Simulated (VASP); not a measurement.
# Electron bands of PtSb₂, by element

Geversite (PtSb₂) in the cubic space group Pa3̄; a = 6.502 Å. Calculated in VASP with the r²SCAN functional (4 × 4 × 4 k-points). The size of the dots shows how much of each state lies on each element, as shares of the weight projected on atoms.

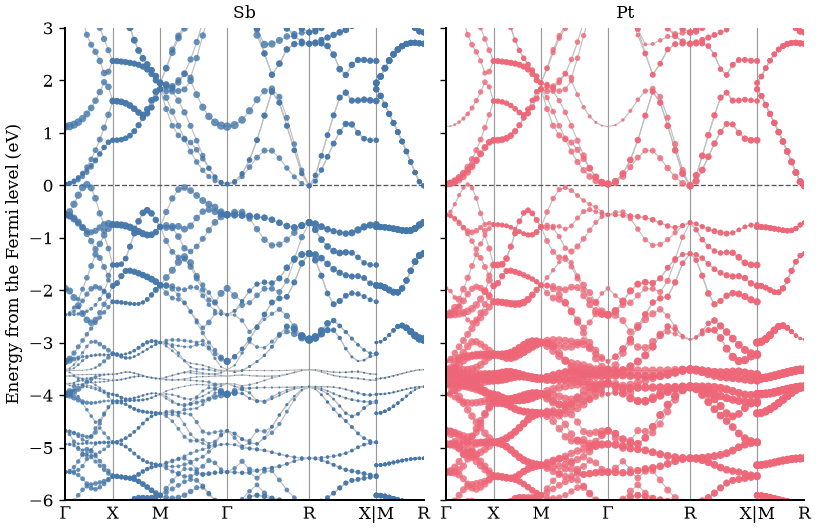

Within 0.3 eV of the Fermi level the states on these lines have 61 % of their weight on Pt and 39 % on Sb. The run leaves out spin–orbit coupling, which for Pt and Sb splits and shifts bands noticeably.

The run (VASP, SCF and bands, r2SCAN, Sb2Pt, 12 atoms, k-mesh 4×4×4, cutoff 400 eV) took 11 min on 8 MPI ranks of AMD EPYC 7R43 (Zen 3), shared host.
